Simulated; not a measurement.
Geometry relaxation of Ta₄H (part 1 of 2)

Ta₄H (slab, 5 atoms in the cell), computed with DFT PBE, scalar-relativistic, plane waves, PAW, PAW set soft_1, no spin polarisation.

The structure derives from an entry of the Crystallography Open Database. The input holds or restrains some coordinates. Forces given for the steps count only the free coordinates. Figures and captions count atoms from 1; the log counts them from 0 in places.

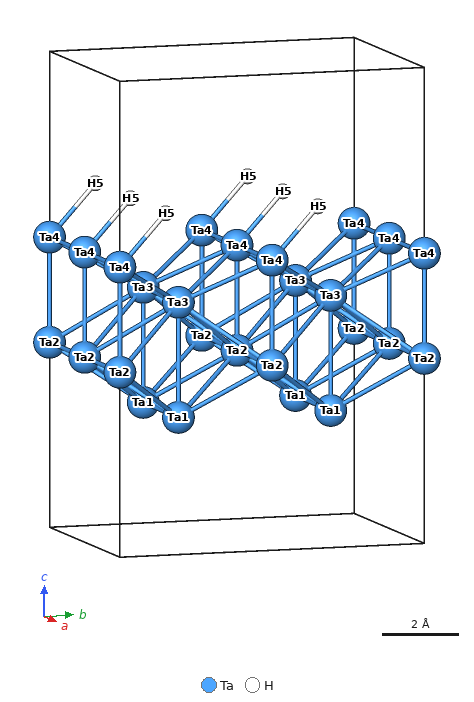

**Figure 1.** The structure as given in the input (ball-and-stick view of the 2 × 2 repeat of the cell, with the vacuum cut short, seen slightly off an axis; atoms are numbered from 1 in the order of the input). An atom can appear more than once, as a periodic image.

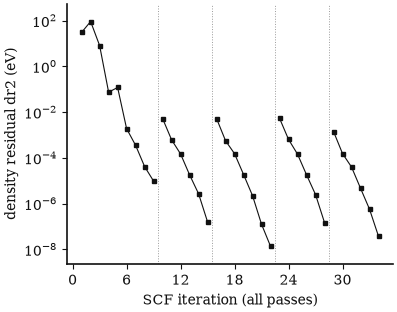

**Figure 2.** Convergence of the self-consistent field: density residual dr2 against the SCF iteration. The dotted lines part the SCF passes of the relaxation: geometry steps, rejected trials and re-solves on a re-selected basis. The 5 passes take 6 to 9 iterations each, 34 in all.

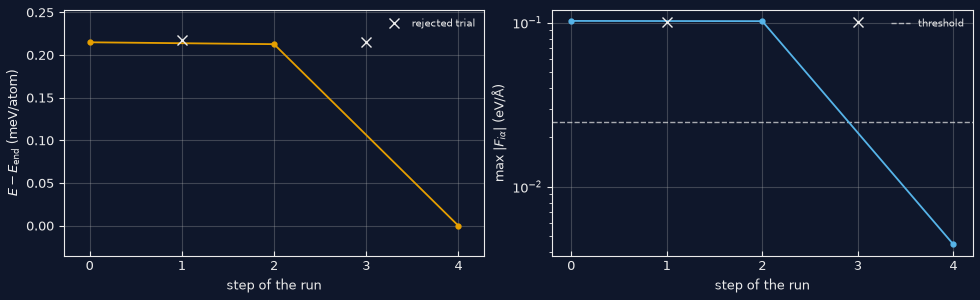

**Figure 3.** Progress of the restrained relaxation, step by step (the first geometry is step 0 here and step 1 in the log).

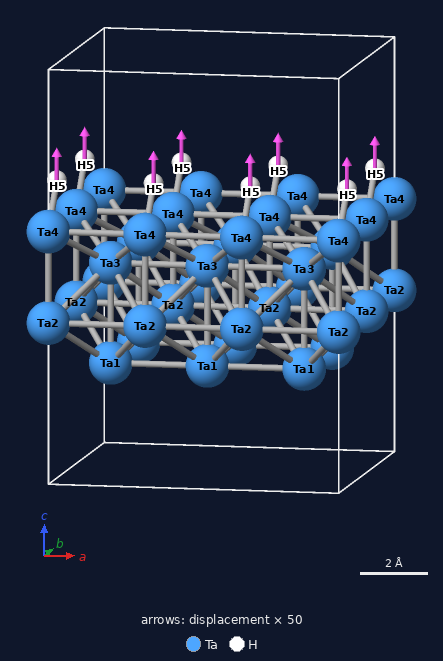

**Figure 4.** The starting structure with the displacements as pink arrows, magnified 50 times (ball-and-stick view of the 3 × 2 repeat of the cell, with the vacuum cut short, seen slightly off an axis). The largest move is that of H5, 0.020 Å. Ta stays in place. The cell stays as it was. Among the contacts that change: Ta4–H5 1.873 → 1.887 Å. The energy falls by 0.2 meV per atom in 4 geometry steps. The largest force component goes from 0.1 to 0.0045 eV/Å. The line search rejected the trial steps at points 1, 3 (counted from 0) and went back. (Atoms are counted from 1 in the order of the input.)

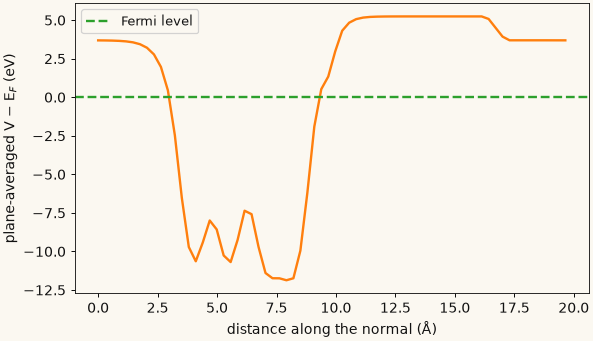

**Figure 5.** Plane average of the electrostatic potential energy of an electron across the cell, from the Fermi level. The vacuum level lies 5.24 eV above the Fermi level on the upper side and 3.70 eV on the lower.

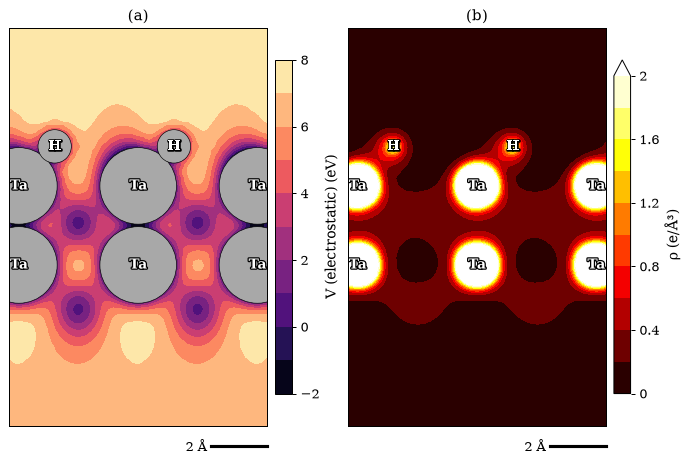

**Figure 6.** (a) electrostatic potential energy of an electron; (b) valence charge density (pseudo) on the (100) plane of the calculation cell, a cut from vacuum to vacuum. Grey discs, where drawn, cover atomic cores. Ta–H (1.89 Å): ρ at the midpoint is about 0.89 e/Å³, with its minimum of 0.58 e/Å³ about 1.2 Å from Ta. Ta–Ta (2.80 Å): ρ is about 0.35 e/Å³ halfway. The density dies away to nearly zero in the vacuum. Core electrons are frozen (PAW), so the fields are smoothed inside the atomic spheres.

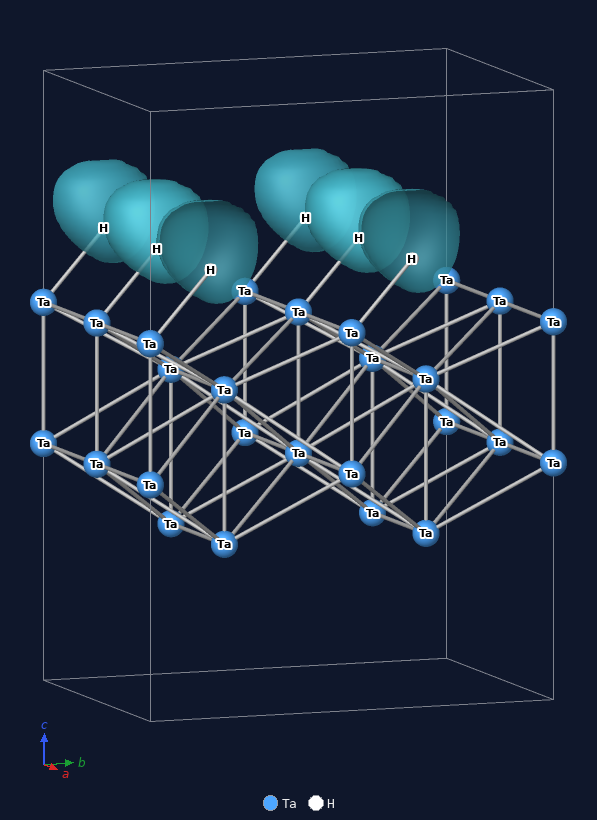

**Figure 7.** Isosurface of the ELF at 0.75 (cyan), seen slightly off an axis. Core shells and regions of very low density are left out. Sticks mark near contacts. The ELF exceeds this value in one region around a hydrogen nucleus, counted in one cell of 5 atoms. Along the contacts the grid gives the following. Ta–H (1.89 Å): the ELF climbs to about 1 towards the hydrogen, as it does in any bond to H. Ta–Ta (2.80 Å): the ELF is about 0.35 at the midpoint; no shared electron pair.

The input that produced these results follows, with the program's output.

Input file:
```yaml
crystal:
  lattice:
    - [2.986180352, 0.0, 0.0]
    - [0.0, 4.2230967535, 0.0]
    - [0.0, 0.0, 19.7920392286]
  atoms:
    - { symbol: Ta, position: [0.5, 0.5, 0.2021014588] }
    - { symbol: Ta, position: [0.0, 0.0, 0.2775403844] }
    - { symbol: Ta, position: [0.5, 0.5, 0.3568510217] }
    - { symbol: Ta, position: [0.0, 0.0, 0.4189583061] }
    - { symbol: H, position: [0.0, 0.3, 0.4886269238] }
basis:
  ecutwfc: 420
kpoints:
  mp_grid: { grid: [9, 6, 1] }
hamiltonian:
  xc: pbe
  pseudopotentials: { kind: paw, paw: { folder: soft_1 } }
scf:
  occupations: { method: gaussian, width: 0.1 }
output:
  forces: true
  eigenvalues: true
  write_density: true
  write_potential: true
  elf: true
  volumetric_format: npy
relax:
  adjacent_minimum: "off"
  f_tol: 0.025
  max_steps: 16
  constraints: [{ sites: [0, 1, 2, 3] }, { sites: [4], fix: xy }]
efield:
  axis: 3
  dipole_correction: true
  ramp_width: 0.04
```

Launch command:
```bash
dft run input.yaml --threads 2 --pin off --max-ram 6144MiB --backend cpu --events-out ev --progress --plain --runs-dir out
```

What the program printed:
```
Engine: dft, x86_64-unknown-linux-gnu
Pseudopotentials: kind: paw
Pseudopotential: Ta, paw, valence charge 13, recommended cutoff 420 eV (normal), [file]
Pseudopotential: H, paw, valence charge 1, recommended cutoff 420 eV (normal), [file]
Functional definition: PBE
  parameter kappa = 0.804
  parameter beta = 0.06672455060314922
  exchange = pbe_x(kappa = kappa, mu = beta*pi^2/3)
  correlation = pbe_c(beta = beta)
Crystal: 5 atoms, lattice volume = 249.596 Å³
Basis set: ecut = 420 eV, 4845 PW (Γ), exchange–correlation on 40×60×270 points (8 copies of the dense FFT grid, shifted against one another)
Bands: 32, of which v1, the nominal top of the filled ones, is band 27 counted from 1 (26 counted from 0)
Symmetry: 2 space group operations
Space group: Pm (ITA 6), of the structure as read, at distance tolerance 6.3e-5 Å
k-points: 20 of 54 (time reversal used)
Non-local potential: Ta, projectors of the file, l = 0: 3, l = 1: 2, l = 2: 2, l = 3: 1
Non-local potential: H, projectors of the file, l = 0: 2, l = 1: 1
PAW form: soft (Blöchl's): semilocal exchange-correlation on the pseudo side does not see the compensation charge
PAW one-centre angular grid: Ta, 590 points (default); XC on 64 Gauss nodes
PAW one-centre angular grid: H, 110 points (default); XC on 64 Gauss nodes
Initial density: superposition of atomic densities (neutral atoms: chi_scale 0, normalization atom)
Initial wavefunctions: pseudopotential atomic-orbital guess
Functional: x = pbe(κ = 0.804, μ = 0.2195149727645171), c = pbe(β = 0.06672455060314922)
SCF iter   1: F=—  HF=-39746.705096 eV  |F-HF|=—  |Δ(HF+E_count)|=         —  Δρ=4.17e-2  dr2=3.03e1  ethr=3.10e-3  p=0.000 e·Å  D=7.20e-7 V/Å  ΔV_dip=-0.00 eV  dr2_dipole=5.55e0  V_vac-E_F(+/−)=6.98/6.98 eV  ⟨swp⟩=9.2  Hψ=3269  notcnv=0
efield: sawtooth ramp at fractional position 0.8254 (placed from the atoms, in the widest stretch of the axis that holds none; the zero of the levels goes with the place), width 0.0400; the density the first Hamiltonian is built on has a dipole p = 0.000 e·Å; the dipole correction subtracts the counter field D = 7.20e-7 V/Å, which shifts the + side's vacuum level by -0.00 eV against the − side's; the planar-averaged density in the ramp window peaks in size at 1.7e-6 e/Å³
preconditioner: auto → LDOS  [metal: Δε(μ)=0.081 eV  Ē_g=3.748 eV  σ=0.100 eV  W_gap=0.43  n_scr=32 (ndim 8)  ℏωp=10.8 eV  f_vac=0.556  D(μ)=4.25/eV (n_scr^D=20)  β→1.0]
SCF iter   2: F=—  HF=-39747.620677 eV  |F-HF|=—  |Δ(HF+E_count)|=   9.16e-1  Δρ=4.96e-2  dr2=9.05e1  ethr=3.10e-3  p=-0.364 e·Å  D=-2.64e-1 V/Å  ΔV_dip=5.22 eV  dr2_dipole=3.24e1  V_vac-E_F(+/−)=5.08/-0.14 eV  ⟨swp⟩=7.9  Hψ=2383  notcnv=0  defer=12  recentre
SCF iter   3: F=—  HF=-39744.044956 eV  |F-HF|=—  |Δ(HF+E_count)|=    3.58e0  Δρ=1.93e-2  dr2=8.03e0  ethr=3.10e-3  p=-0.082 e·Å  D=-5.97e-2 V/Å  ΔV_dip=1.18 eV  dr2_dipole=2.04e0  V_vac-E_F(+/−)=6.08/4.91 eV  ⟨swp⟩=5.3  Hψ=1877  notcnv=0  defer=3
SCF iter   4: F=—  HF=-39743.483629 eV  |F-HF|=—  |Δ(HF+E_count)|=   5.61e-1  Δρ=3.78e-3  dr2=7.38e-2  ethr=3.10e-3  p=-0.095 e·Å  D=-6.87e-2 V/Å  ΔV_dip=1.36 eV  dr2_dipole=9.24e-3  V_vac-E_F(+/−)=5.40/4.04 eV  ⟨swp⟩=3.6  Hψ=1179  notcnv=0  defer=5
SCF iter   5: F=—  HF=-39743.481002 eV  |F-HF|=—  |Δ(HF+E_count)|=   2.63e-3  Δρ=2.25e-3  dr2=1.18e-1  ethr=1.39e-4  p=-0.105 e·Å  D=-7.59e-2 V/Å  ΔV_dip=1.50 eV  dr2_dipole=3.69e-2  V_vac-E_F(+/−)=5.28/3.78 eV  ⟨swp⟩=3.0  Hψ=1203  notcnv=0  defer=4
SCF iter   6: F=—  HF=-39743.478793 eV  |F-HF|=—  |Δ(HF+E_count)|=   2.21e-3  Δρ=6.00e-4  dr2=1.87e-3  ethr=1.39e-4  p=-0.101 e·Å  D=-7.35e-2 V/Å  ΔV_dip=1.45 eV  dr2_dipole=3.02e-4  V_vac-E_F(+/−)=5.22/3.76 eV  ⟨swp⟩=1.6  Hψ=656  notcnv=0  defer=4
SCF iter   7: F=—  HF=-39743.479116 eV  |F-HF|=—  |Δ(HF+E_count)|=   3.23e-4  Δρ=2.60e-4  dr2=3.49e-4  ethr=3.54e-6  p=-0.102 e·Å  D=-7.40e-2 V/Å  ΔV_dip=1.46 eV  dr2_dipole=7.96e-5  V_vac-E_F(+/−)=5.21/3.74 eV  ⟨swp⟩=2.5  Hψ=1031  notcnv=0  defer=4
SCF iter   8: F=—  HF=-39743.479173 eV  |F-HF|=—  |Δ(HF+E_count)|=   5.66e-5  Δρ=8.89e-5  dr2=4.13e-5  ethr=6.59e-7  p=-0.103 e·Å  D=-7.48e-2 V/Å  ΔV_dip=1.48 eV  dr2_dipole=2.02e-5  V_vac-E_F(+/−)=5.20/3.72 eV  ⟨swp⟩=2.1  Hψ=866  notcnv=0  defer=4
SCF iter   9: F=-39743.479173 eV  HF=-39743.479183 eV  |F-HF|=9.96e-6  |Δ(HF+E_count)|=   9.88e-6  Δρ=3.08e-5  dr2=9.50e-6  ethr=2.95e-8  p=-0.104 e·Å  D=-7.56e-2 V/Å  ΔV_dip=1.50 eV  dr2_dipole=5.16e-6  V_vac-E_F(+/−)=5.20/3.70 eV  ⟨swp⟩=23.2  Hψ=7165  notcnv=0
SCF 1 converged in 9 iterations: F = -39743.479173 eV  dr2 = 9.50e-6
  greatest PAW one-centre occupation: 0.999 electrons in one spin orbital (limit 2), on the Ta atom at site 1 (counted from 0), in its partial waves of l = 0
relax step   1: F+E_penalty+E_count = -39743.47917283 eV  Δ(F+E_penalty+E_count) = +0.000e0 eV  max|allowed force component| = 1.026e-1 eV/Å  Δτ_max = 0.0000 Å  (9 SCF iters, dr2 threshold 1.56e-5 eV, accepted)
Initial density: handed on by an earlier stage of this run
Initial wavefunctions: those handed on with the density
iter 1 solved again at ethr=1.01e-5 eV; its pass at ethr=3.10e-3 eV (dr2=5.34e-3 eV) is discarded
SCF iter   1: F=—  HF=-39743.480274 eV  |F-HF|=—  |Δ(HF+E_count)|=         —  Δρ=1.24e-3  dr2=5.18e-3  ethr=1.01e-5  p=-0.104 e·Å  D=-7.56e-2 V/Å  ΔV_dip=1.50 eV  dr2_dipole=5.68e-6  V_vac-E_F(+/−)=5.20/3.70 eV  ⟨swp⟩=2.0  Hψ=1952  notcnv=0  defer=3
efield: sawtooth ramp at fractional position 0.8254 (handed on by an earlier solve), width 0.0400; the density the first Hamiltonian is built on has a dipole p = -0.104 e·Å; the dipole correction subtracts the counter field D = -7.56e-2 V/Å, which shifts the + side's vacuum level by +1.50 eV against the − side's; the planar-averaged density in the ramp window peaks in size at 4.4e-6 e/Å³
preconditioner: auto → LDOS  [metal: Δε(μ)=0.011 eV  Ē_g=3.195 eV  σ=0.100 eV  W_gap=0.06  n_scr=32 (ndim 8)  ℏωp=10.8 eV  f_vac=0.569  D(μ)=7.34/eV (n_scr^D=46)  β→1.0]
SCF iter   2: F=—  HF=-39743.479217 eV  |F-HF|=—  |Δ(HF+E_count)|=   1.06e-3  Δρ=3.62e-4  dr2=6.08e-4  ethr=9.77e-6  p=-0.109 e·Å  D=-7.91e-2 V/Å  ΔV_dip=1.57 eV  dr2_dipole=8.30e-5  V_vac-E_F(+/−)=5.27/3.70 eV  ⟨swp⟩=2.0  Hψ=840  notcnv=0  defer=3
SCF iter   3: F=—  HF=-39743.479179 eV  |F-HF|=—  |Δ(HF+E_count)|=   3.73e-5  Δρ=1.50e-4  dr2=1.46e-4  ethr=1.15e-6  p=-0.110 e·Å  D=-7.96e-2 V/Å  ΔV_dip=1.58 eV  dr2_dipole=9.68e-7  V_vac-E_F(+/−)=5.27/3.70 eV  ⟨swp⟩=2.3  Hψ=1049  notcnv=0  defer=3
SCF iter   4: F=—  HF=-39743.479159 eV  |F-HF|=—  |Δ(HF+E_count)|=   2.05e-5  Δρ=5.07e-5  dr2=1.79e-5  ethr=2.76e-7  p=-0.110 e·Å  D=-8.01e-2 V/Å  ΔV_dip=1.58 eV  dr2_dipole=1.52e-7  V_vac-E_F(+/−)=5.28/3.70 eV  ⟨swp⟩=2.5  Hψ=1053  notcnv=0  defer=3
SCF iter   5: F=—  HF=-39743.479157 eV  |F-HF|=—  |Δ(HF+E_count)|=   2.09e-6  Δρ=1.71e-5  dr2=2.66e-6  ethr=3.38e-8  p=-0.111 e·Å  D=-8.03e-2 V/Å  ΔV_dip=1.59 eV  dr2_dipole=8.09e-8  V_vac-E_F(+/−)=5.29/3.70 eV  ⟨swp⟩=2.6  Hψ=1128  notcnv=0  defer=3
SCF iter   6: F=-39743.479157 eV  HF=-39743.479157 eV  |F-HF|=3.99e-8  |Δ(HF+E_count)|=   1.20e-8  Δρ=5.18e-6  dr2=1.56e-7  ethr=1.24e-9  p=-0.111 e·Å  D=-8.04e-2 V/Å  ΔV_dip=1.59 eV  dr2_dipole=1.53e-9  V_vac-E_F(+/−)=5.29/3.70 eV  ⟨swp⟩=16.6  Hψ=5719  notcnv=0
SCF 2 converged in 6 iterations: F = -39743.479157 eV  dr2 = 1.56e-7
relax step   2: F+E_penalty+E_count = -39743.47915683 eV  Δ(F+E_penalty+E_count) = +1.599e-5 eV  max|allowed force component| = 1.011e-1 eV/Å  Δτ_max = 0.0424 Å  (6 SCF iters, dr2 threshold 6.58e-7 eV, rejected (line search))
```

Time and hardware: the PBE relaxation behind this (5 atoms in its input) took 30 s (wall time) on 2 threads of Intel Xeon Platinum 8488C (Sapphire Rapids), with a peak memory of 0.56 GiB. The host was shared with other jobs. The program was a development build.
